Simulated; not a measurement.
# K interstitial in KAsF₆: how the atoms around it move

A K interstitial in KAsF₆, a crystal with space group R3̄: neutral, in a supercell of 25 atoms whose total spin moment was set to 1 μB. The atoms were relaxed with LDA.

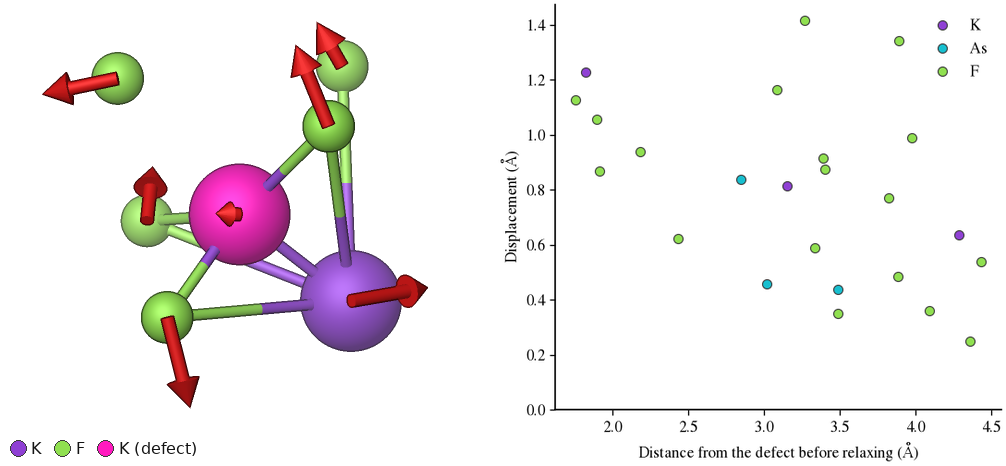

Left: the surroundings of the defect before relaxing, with arrows that show the displacements. Right: how far each other atom moves.

The nearest neighbours of the K atom are three F and one K. Their distance from it grows from 1.85 to 2.64 Å on average. Most of their motion is sideways. Seven F from farther out come as near as that, 2.51–3.11 Å away. K itself leaves the site's centre by 0.33 Å. The largest displacement of another atom is 1.41 Å; beyond 3.5 Å, half the shortest distance between a defect and its periodic image, no atom moves by more than 1.35 Å.

Run time: 45 s on 4 threads of Arm Neoverse V2, shared host (relaxation of atoms, LDA, spin-polarised, K4As3F18, 25 atoms, k-mesh 1×1×1, cutoff 420 eV).
